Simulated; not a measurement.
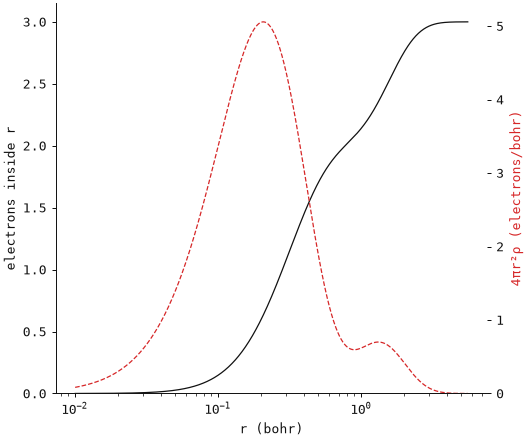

System: B²⁺ (Z = 5, 3 electrons), configuration [He] 2s1 (high spin). Theory: scalar-relativistic Kohn-Sham, BLYP, spin-polarised, spherical densities, point nucleus (computed with the in-house radial solver).

The plot shows the number of electrons inside radius r (solid) and the radial density 4πr²ρ (dashed).

Describe it and give its main numbers.

Answer. The count levels off at 3 electrons. Half of them lie within 0.418 bohr, 90 % within 1.88 bohr and 99 % within 3.06 bohr. The radial density has a minimum at 0.902 bohr, where the count stands at 2.1; this parts the shells that the density resolves.

The run behind this took 0.06 s of wall time on one thread of Arm Neoverse V2. The host was shared, so the time is rough.
